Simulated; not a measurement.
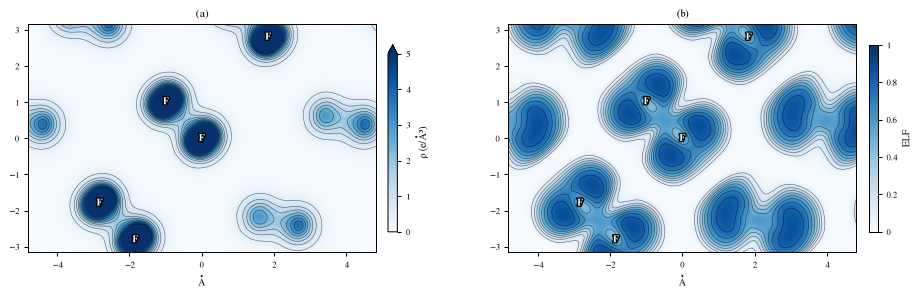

The picture shows: F. (a) valence charge density (pseudo); (b) ELF on the (111) plane of the conventional cell.

Space group C2/c.

These are results of DFT PBE+D3(BJ), scalar-relativistic, plane waves, PAW, not measurements.

The density is the valence pseudo-density of a PAW calculation; it isn't the true density close to the nuclei.

Input file:

```
crystal:
  lattice:
    - [2.8181532018, -1.7912036508, 0.2974079766]
    - [2.8181532018, 1.7912036508, 0.2974079766]
    - [-0.8359919267, 0.0, 6.7469186924]
  atoms:
    - { symbol: F, position: [0.9138648456, 0.585548145, 0.0939279973] }
    - { symbol: F, position: [0.414451855, 0.0861351544, 0.4060720027] }
    - { symbol: F, position: [0.0861351544, 0.414451855, 0.9060720027] }
    - { symbol: F, position: [0.585548145, 0.9138648456, 0.5939279973] }
basis:
  ecutwfc: 520.0
kpoints:
  mp_grid: { grid: [8, 8, 4] }
hamiltonian:
  xc: pbe
  dispersion: d3bj
scf:
  occupations: { method: gaussian, width: 0.05 }
output:
  forces: true
  stress: true
  eigenvalues: true
  write_density: true
  write_potential: true
  elf: true
  volumetric_format: npy
```

Launched as:

```sh
dft run input.yaml --threads 1 --pin off --max-ram 2048MiB --backend cpu --events-out ev --progress --plain --runs-dir out
```

Below, planes, directions and counts refer to the conventional cell (a = 5.67 Å, b = 3.58 Å, c = 6.80 Å, α = 90.00°, β = 91.04°, γ = 90.00°).

### Read the bonding off the picture.

The section cuts through F sites.
Atoms just off the plane (F, 0.5 Å away) can leave unmarked features too.
F–F (1.42 Å): ρ at the midpoint is about 1.9 e/Å³; the ELF reaches about 0.60 near the midpoint.
The density dies away to nearly zero in the voids.
The ELF also peaks beside F, away from the bonds: lone-pair regions.

### Does the calculation give a band gap?

It is gapped, with a Kohn–Sham gap of 3.0 eV on the k-point mesh (the band edges may lie off the mesh, which would make the gap smaller).

Timing: the PBE+D3(BJ) single point behind this (4 atoms in its input) needed 6 s (wall time) on one thread of Arm Neoverse V2, with a peak memory of 0.37 GiB. The host was shared, so the time is rough. The program was a development build.
